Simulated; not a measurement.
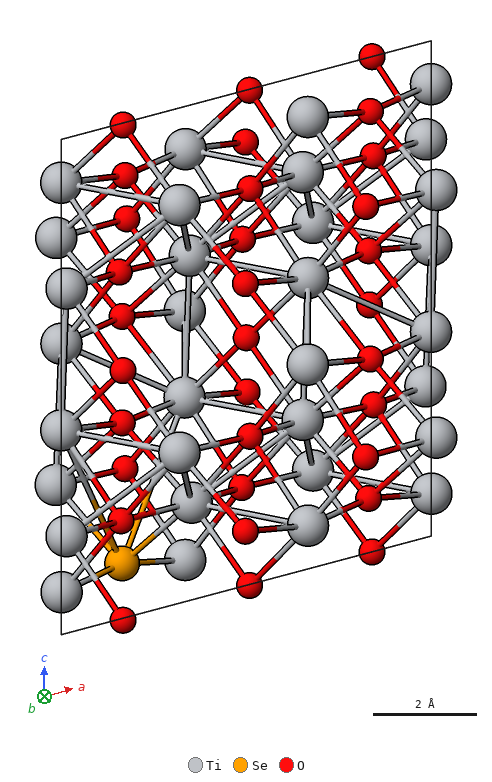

*The starting structure (ball-and-stick view of the cell of the calculation, along the b axis). An atom can appear more than once, as a periodic image.*

# Ti24SeO29: geometry relaxation (part 1 of 3)

Ti24SeO29 (defect cell, 54 atoms in the cell), computed with DFT PBE, scalar-relativistic, plane waves, PAW, spin-polarised.

The structure derives from a Materials Project entry.

## The input
```yaml
crystal:
  lattice:
    - [3.306168, -3.306168, -6.225856]
    - [-3.306168, 3.306168, -6.225856]
    - [6.612336, 6.612336, -4.150571]
  atoms:
    - { symbol: Ti, position: [0.666384, 0.058534, 0.412623] }
    - { symbol: Ti, position: [0.666384, 0.058534, 0.912623] }
    - { symbol: Ti, position: [0.999718, 0.391867, 0.412623] }
    - { symbol: Ti, position: [0.999718, 0.391867, 0.912623] }
    - { symbol: Ti, position: [0.333051, 0.725201, 0.412623] }
    - { symbol: Ti, position: [0.3358916134, 0.7196316789, 0.9134355321], spin: 0.5 }
    - { symbol: Ti, position: [0.9846885795, 0.8104006427, 0.3054857654], spin: 0.5 }
    - { symbol: Ti, position: [0.986069, 0.811314, 0.803925] }
    - { symbol: Ti, position: [0.319402, 0.144648, 0.303925] }
    - { symbol: Ti, position: [0.319402, 0.144648, 0.803925] }
    - { symbol: Ti, position: [0.652736, 0.477981, 0.303925] }
    - { symbol: Ti, position: [0.652736, 0.477981, 0.803925] }
    - { symbol: Ti, position: [0.3523213016, 0.5223332017, 0.1964550384], spin: 0.5 }
    - { symbol: Ti, position: [0.347264, 0.522019, 0.696075] }
    - { symbol: Ti, position: [0.680598, 0.855352, 0.196075] }
    - { symbol: Ti, position: [0.680598, 0.855352, 0.696075] }
    - { symbol: Ti, position: [0.013931, 0.188686, 0.196075] }
    - { symbol: Ti, position: [0.013931, 0.188686, 0.696075] }
    - { symbol: Ti, position: [0.666949, 0.274799, 0.087377] }
    - { symbol: Ti, position: [0.666949, 0.274799, 0.587377] }
    - { symbol: Ti, position: [0.0007276896, 0.6049147359, 0.0855634241], spin: 0.5 }
    - { symbol: Ti, position: [0.000282, 0.608133, 0.587377] }
    - { symbol: Ti, position: [0.3347843873, 0.9401640683, 0.0841320678], spin: 0.5 }
    - { symbol: Ti, position: [0.333616, 0.941466, 0.587377] }
    - { symbol: Se, position: [0.1641117464, 0.7635296409, 0.1111201748], spin: 0.5 }
    - { symbol: O, position: [0.164336, 0.762457, 0.60981] }
    - { symbol: O, position: [0.49767, 0.09579, 0.10981] }
    - { symbol: O, position: [0.49767, 0.09579, 0.60981] }
    - { symbol: O, position: [0.831003, 0.429124, 0.10981] }
    - { symbol: O, position: [0.831003, 0.429124, 0.60981] }
    - { symbol: O, position: [0.8226972529, 0.053874831, 0.1951361982] }
    - { symbol: O, position: [0.82321, 0.04283, 0.70094] }
    - { symbol: O, position: [0.1611415057, 0.3804914332, 0.1977648282] }
    - { symbol: O, position: [0.156544, 0.376163, 0.70094] }
    - { symbol: O, position: [0.4875362531, 0.7083134479, 0.2000128186] }
    - { symbol: O, position: [0.489877, 0.709497, 0.70094] }
    - { symbol: O, position: [0.510124, 0.290503, 0.29906] }
    - { symbol: O, position: [0.510124, 0.290503, 0.79906] }
    - { symbol: O, position: [0.8445986795, 0.6330109761, 0.2960432296] }
    - { symbol: O, position: [0.843456, 0.623837, 0.79906] }
    - { symbol: O, position: [0.1718790206, 0.9519261965, 0.300894803] }
    - { symbol: O, position: [0.1768792038, 0.9597575986, 0.8044390248] }
    - { symbol: O, position: [0.1646079, 0.561082673, 0.3948475968] }
    - { symbol: O, position: [0.1721287017, 0.5637174405, 0.8928166708] }
    - { symbol: O, position: [0.50233, 0.90421, 0.39019] }
    - { symbol: O, position: [0.4977405724, 0.9074742842, 0.8955177166] }
    - { symbol: O, position: [0.835664, 0.237543, 0.39019] }
    - { symbol: O, position: [0.835664, 0.237543, 0.89019] }
    - { symbol: O, position: [0.5089144651, 0.5035098146, -0.0020040227] }
    - { symbol: O, position: [0.5, 0.5, 0.5] }
    - { symbol: O, position: [0.8401565615, 0.8306771601, -0.0001867255] }
    - { symbol: O, position: [0.833334, 0.833333, 0.5] }
    - { symbol: O, position: [0.1668810412, 0.1663684394, -0.004137017] }
    - { symbol: O, position: [0.166666, 0.166667, 0.5] }
magnetization:
  spin_polarized: true
basis:
  ecutwfc: 420
  fft_grid_basis: typed
kpoints:
  mp_grid: { grid: [2, 2, 1] }
hamiltonian:
  xc: pbe
  pseudopotentials: { kind: paw }
scf:
  occupations: { method: gaussian, width: 0.05 }
output:
  forces: true
  stress: false
  eigenvalues: false
  bader: false
  write_density: false
  volumetric_format: npy
  populations: true
relax:
  adjacent_minimum: "off"
  max_steps: 30
  f_tol: 0.05
```

Machine: 8 threads of Intel Xeon (Sapphire Rapids), 32 GiB of memory available, shared host.

Launch command:
```bash
dft run input.yaml --threads 8 --pin off --max-ram 16384MiB --backend cpu --events-out ev --progress --plain --runs-dir out
```

## Log
```
settings of this run that can trade accuracy for cost: output.eigenvalues: false. Do not mix this run's numbers with those of runs without the same settings; the input reference describes each key
Engine: dft, x86_64-unknown-linux-gnu
Pseudopotentials: kind: paw
Pseudopotential: Ti, paw, valence charge 12, recommended cutoff 420 eV (normal), Ti.paw
Pseudopotential: Se, paw, valence charge 16, recommended cutoff 420 eV (normal), Se.paw
Pseudopotential: O, paw, valence charge 6, recommended cutoff 420 eV (normal), O.paw
Functional definition: PBE
  parameter kappa = 0.804
  parameter beta = 0.06672455060314922
  exchange = pbe_x(kappa = kappa, mu = beta*pi^2/3)
  correlation = pbe_c(beta = beta)
Crystal: 54 atoms, lattice volume = 544.426 Å³
Basis set: ecut = 420 eV, 10611 PW (Γ), exchange–correlation on 108×108×144 points (8 copies of the dense FFT grid, shifted against one another)
Bands: 295, of which v1, the nominal top of the filled ones, is band 239 counted from 1 (238 counted from 0)
Symmetry: 1 space group operations
Space group: P1 (ITA 1), of the structure as read, at distance tolerance 8.2e-5 Å
Magnetic group: BNS 1.1 (UNI 1), of the structure as read, at distance tolerance 8.2e-5 Å
k-points: 4
Non-local potential: Ti, projectors of the file, l = 0: 3, l = 1: 2, l = 2: 3, l = 3: 1
Non-local potential: Se, projectors of the file, l = 0: 2, l = 1: 2, l = 2: 3, l = 3: 1
Non-local potential: O, projectors of the file, l = 0: 2, l = 1: 2, l = 2: 1
PAW form: soft (Blöchl's): semilocal exchange-correlation on the pseudo side does not see the compensation charge
PAW one-centre angular grid: Ti, 590 points (default); XC on 64 Gauss nodes
PAW one-centre angular grid: Se, 590 points (default); XC on 64 Gauss nodes
PAW one-centre angular grid: O, 110 points (default); XC on 64 Gauss nodes
Initial density: superposition of atomic densities (chi_scale 0.1, normalization cell, long waves kept (reshape's long-wave potential 0.22 eV rms))
Starting moments: Σ|m| = 3 μB on 6 of 54 sites
Initial wavefunctions: pseudopotential atomic-orbital guess
Functional: x = pbe(κ = 0.804, μ = 0.2195149727645171), c = pbe(β = 0.06672455060314922)
SCF iter   1: F=—  HF=-81978.913199 eV  |F-HF|=—  |Δ(HF+E_count)|=         —  Δρ=4.51e-2 (↑4.23e-2 ↓4.51e-2)  dr2=4.62e1  dr2_m=1.99e-1  M=1.075 μB ∫|m|=1.776 μB  β_m=0.30  ethr=3.10e-3  ⟨swp⟩=5.0  Hψ=8098  notcnv=0
Mixer restart at iter 1: flushing history
preconditioner: auto → Kerker (q_TF=auto, 2.670 Å⁻¹)  [metal: Δε(μ)=0.003 eV  Ē_g=9.426 eV  σ=0.050 eV  W_gap=0.03  n_scr=182 (ndim 8)  ℏωp=26.4 eV  f_vac=0.000  D(μ)=25.81/eV (n_scr^D=232)]
spin=Collinear: Kerker preconditioning applied to the charge; magnetization (m = ρ↑ − ρ↓) channel mixes plain (no charge-response kernel on spin).
SCF iter   2: F=—  HF=-81977.381466 eV  |F-HF|=—  |Δ(HF+E_count)|=    1.53e0  Δρ=2.49e-2 (↑2.07e-2 ↓2.49e-2)  dr2=1.71e1  dr2_m=1.10e-1  M=0.883 μB ∫|m|=1.734 μB  β_m=0.39  ethr=3.10e-3  ⟨swp⟩=2.0  Hψ=3475  notcnv=0  defer=357
SCF iter   3: F=—  HF=-81980.708533 eV  |F-HF|=—  |Δ(HF+E_count)|=    3.33e0  Δρ=1.77e-2 (↑1.40e-2 ↓1.77e-2)  dr2=1.57e1  dr2_m=6.26e-2  M=0.615 μB ∫|m|=1.556 μB  β_m=0.68  ethr=3.10e-3  ⟨swp⟩=2.1  Hψ=2595  notcnv=0  defer=357
SCF iter   4: F=—  HF=-81981.839084 eV  |F-HF|=—  |Δ(HF+E_count)|=    1.13e0  Δρ=1.16e-2 (↑1.00e-2 ↓1.16e-2)  dr2=7.82e0  dr2_m=2.32e-2  M=0.464 μB ∫|m|=1.290 μB  β_m=0.84  ethr=3.10e-3  ⟨swp⟩=2.5  Hψ=2853  notcnv=0  defer=353
SCF iter   5: F=—  HF=-81981.250717 eV  |F-HF|=—  |Δ(HF+E_count)|=   5.88e-1  Δρ=1.52e-2 (↑1.49e-2 ↓1.52e-2)  dr2=8.85e0  dr2_m=7.77e-3  M=0.343 μB ∫|m|=0.888 μB  β_m=0.67  ethr=1.64e-3  ⟨swp⟩=3.0  Hψ=3379  notcnv=0  defer=353
SCF iter   6: F=—  HF=-81980.531458 eV  |F-HF|=—  |Δ(HF+E_count)|=   7.19e-1  Δρ=8.03e-3 (↑8.03e-3 ↓7.59e-3)  dr2=2.69e0  dr2_m=2.76e-3  M=0.253 μB ∫|m|=0.703 μB  β_m=0.60  ethr=1.64e-3  ⟨swp⟩=2.2  Hψ=2810  notcnv=0  defer=350
SCF iter   7: F=—  HF=-81980.571287 eV  |F-HF|=—  |Δ(HF+E_count)|=         —  Δρ=4.00e-3 (↑4.00e-3 ↓3.15e-3)  dr2=5.53e-1  dr2_m=6.59e-3  M=0.137 μB ∫|m|=0.472 μB  β_m=0.60  ethr=5.63e-4  ⟨swp⟩=2.0  Hψ=2552  notcnv=0  defer=350
SCF iter   8: F=—  HF=-81980.605197 eV  |F-HF|=—  |Δ(HF+E_count)|=   3.39e-2  Δρ=3.80e-3 (↑3.80e-3 ↓3.73e-3)  dr2=5.77e-1  dr2_m=3.05e-3  M=0.107 μB ∫|m|=0.362 μB  β_m=0.51  ethr=1.16e-4  ⟨swp⟩=2.6  Hψ=3016  notcnv=0  defer=350
SCF iter   9: F=—  HF=-81980.572780 eV  |F-HF|=—  |Δ(HF+E_count)|=   3.24e-2  Δρ=1.84e-3 (↑1.84e-3 ↓1.58e-3)  dr2=1.32e-1  dr2_m=1.92e-3  M=0.098 μB ∫|m|=0.333 μB  β_m=0.62  ethr=1.16e-4  ⟨swp⟩=2.0  Hψ=2582  notcnv=0  defer=350
SCF iter  10: F=—  HF=-81980.588213 eV  |F-HF|=—  |Δ(HF+E_count)|=   1.54e-2  Δρ=1.55e-3 (↑1.55e-3 ↓1.54e-3)  dr2=1.13e-1  dr2_m=4.21e-4  M=0.068 μB ∫|m|=0.215 μB  β_m=0.54  ethr=2.76e-5  ⟨swp⟩=2.1  Hψ=2982  notcnv=0  defer=350
SCF iter  11: F=—  HF=-81980.586857 eV  |F-HF|=—  |Δ(HF+E_count)|=   1.36e-3  Δρ=6.30e-4 (↑6.30e-4 ↓6.09e-4)  dr2=1.64e-2  dr2_m=1.31e-4  M=0.052 μB ∫|m|=0.157 μB  β_m=0.60  ethr=2.37e-5  ⟨swp⟩=2.0  Hψ=2548  notcnv=0  defer=350
SCF iter  12: F=—  HF=-81980.590284 eV  |F-HF|=—  |Δ(HF+E_count)|=   3.43e-3  Δρ=5.44e-4 (↑5.37e-4 ↓5.44e-4)  dr2=1.05e-2  dr2_m=5.73e-5  M=0.038 μB ∫|m|=0.109 μB  β_m=0.55  ethr=3.42e-6  ⟨swp⟩=2.0  Hψ=3242  notcnv=0  defer=350
SCF iter  13: F=—  HF=-81980.590985 eV  |F-HF|=—  |Δ(HF+E_count)|=   7.01e-4  Δρ=3.69e-4 (↑3.43e-4 ↓3.69e-4)  dr2=5.61e-3  dr2_m=2.68e-5  M=0.031 μB ∫|m|=0.080 μB  β_m=0.47  ethr=2.20e-6  ⟨swp⟩=2.0  Hψ=3154  notcnv=0  defer=350
SCF iter  14: F=—  HF=-81980.590998 eV  |F-HF|=—  |Δ(HF+E_count)|=   1.25e-5  Δρ=1.52e-4 (↑1.46e-4 ↓1.52e-4)  dr2=7.03e-4  dr2_m=1.78e-5  M=0.028 μB ∫|m|=0.067 μB  β_m=0.61  ethr=1.17e-6  ⟨swp⟩=1.9  Hψ=2632  notcnv=0  defer=350
SCF iter  15: F=—  HF=-81980.591489 eV  |F-HF|=—  |Δ(HF+E_count)|=   4.92e-4  Δρ=1.40e-4 (↑1.32e-4 ↓1.40e-4)  dr2=7.89e-4  dr2_m=9.36e-6  M=0.022 μB ∫|m|=0.050 μB  β_m=0.61  ethr=1.47e-7  ⟨swp⟩=2.0  Hψ=3218  notcnv=0  defer=350
SCF iter  16: F=—  HF=-81980.591559 eV  |F-HF|=—  |Δ(HF+E_count)|=   6.96e-5  Δρ=1.23e-4 (↑1.16e-4 ↓1.23e-4)  dr2=6.17e-4  dr2_m=6.20e-6  M=0.019 μB ∫|m|=0.043 μB  β_m=0.54  ethr=1.47e-7  ⟨swp⟩=2.0  Hψ=3014  notcnv=0  defer=350
SCF iter  17: F=—  HF=-81980.591540 eV  |F-HF|=—  |Δ(HF+E_count)|=   1.88e-5  Δρ=4.84e-5 (↑4.62e-5 ↓4.84e-5)  dr2=8.26e-5  dr2_m=3.62e-6  M=0.016 μB ∫|m|=0.033 μB  β_m=0.66  ethr=1.29e-7  ⟨swp⟩=2.0  Hψ=2629  notcnv=0  defer=350
SCF iter  18: F=—  HF=-81980.591550 eV  |F-HF|=—  |Δ(HF+E_count)|=   1.02e-5  Δρ=4.45e-5 (↑4.45e-5 ↓4.22e-5)  dr2=6.80e-5  dr2_m=2.03e-6  M=0.013 μB ∫|m|=0.026 μB  β_m=0.70  ethr=1.73e-8  ⟨swp⟩=2.0  Hψ=3085  notcnv=0  defer=350
SCF iter  19: F=—  HF=-81980.591557 eV  |F-HF|=—  |Δ(HF+E_count)|=   6.69e-6  Δρ=4.27e-5 (↑3.97e-5 ↓4.27e-5)  dr2=6.72e-5  dr2_m=1.18e-6  M=0.011 μB ∫|m|=0.021 μB  β_m=0.64  ethr=1.42e-8  ⟨swp⟩=2.0  Hψ=2887  notcnv=0  defer=350
SCF iter  20: F=—  HF=-81980.591557 eV  |F-HF|=—  |Δ(HF+E_count)|=   2.07e-8  Δρ=2.48e-5 (↑2.47e-5 ↓2.48e-5)  dr2=2.25e-5  dr2_m=5.73e-7  M=0.008 μB ∫|m|=0.016 μB  β_m=0.59  ethr=1.31e-8  ⟨swp⟩=2.0  Hψ=5312  notcnv=0
SCF iter  21: F=-81980.591552 eV  HF=-81980.591557 eV  |F-HF|=4.63e-6  |Δ(HF+E_count)|=   3.75e-7  Δρ=1.66e-5 (↑1.66e-5 ↓1.43e-5)  dr2=7.76e-6  dr2_m=2.97e-7  M=0.007 μB ∫|m|=0.012 μB  ethr=4.71e-9  ⟨swp⟩=2.2  Hψ=4310  notcnv=0
WARN: the starting moments were not kept: the SCF closed with an absolute magnetisation of 1.1e-2 μB, where they sum to 3 μB in size (6 sites). That is at most 0.1 of that sum. Measured as dr2_m measures the in/out step, that magnetisation stands 4.3e-6 eV from none, at or under the dr2_threshold of 6.3e-5 eV: it is no larger than a step whose dr2_m would equal this threshold. The system may hold no moment; this SCF shows only that its start led to no more than that. To try another start: raise the starting moments (crystal.atoms[].spin, magnetization.per_species, magnetization.initial_magnetization, or on a non-collinear deck that types none of these the spinor_matrix: blocks that start its atoms; where the total moment is fixed, keep their sum and leave initial_magnetization as it is; typed ones take the place of any that the run laid by itself, positive ones on a crystal's lanthanoids without a Hubbard term where scf.initial_density.shell_occupations: [] is typed) or, if the notice of its spin-set hold's release reads "site moments contracting" or "site moments show no strong build", lengthen the hold (scf.mixing.spin_hold: { on: { confirm: 4 } }). Each may lead to a state that holds a moment. A second SCF, from the converged charge density, with the starting moments and any scf.initial_density.shell_occupations laid on it anew, would have followed, and was not run: the deck does not ask for one (magnetization.retry_lost_moments is false, the default). To let it run, set magnetization.retry_lost_moments: true and run the deck again, where that key's refused combinations let it; where memory then withholds it, that run's warning says so.
SCF 1 converged in 21 iterations: F = -81980.591552 eV  dr2 = 7.76e-6
  greatest PAW one-centre occupation: 1.000 electrons in one spin orbital (limit 2), on the Se atom at site 24 (counted from 0), in its partial waves of l = 2
relax step   1: F+E_penalty+E_count = -81980.59155213 eV  Δ(F+E_penalty+E_count) = +0.000e0 eV  max|allowed force component| = 6.570e0 eV/Å  Δτ_max = 0.0000 Å  (21 SCF iters, dr2 threshold 6.25e-5 eV, accepted)
Initial density: handed on by an earlier stage of this run
Starting moments: Σ|m| = 3 μB on 6 of 54 sites; this step starts from the density that it was given
Initial wavefunctions: those handed on with the density
iter 1 solved again at ethr=7.75e-4 eV; its pass at ethr=3.10e-3 eV (dr2=3.70e0 eV) is discarded
```

Run time: the run behind this (54 atoms in its input) took 2.9 min (wall time) on 8 threads of Intel Xeon Platinum 8488C (Sapphire Rapids). The machine was shared, so the time is rough. The program was a development build.
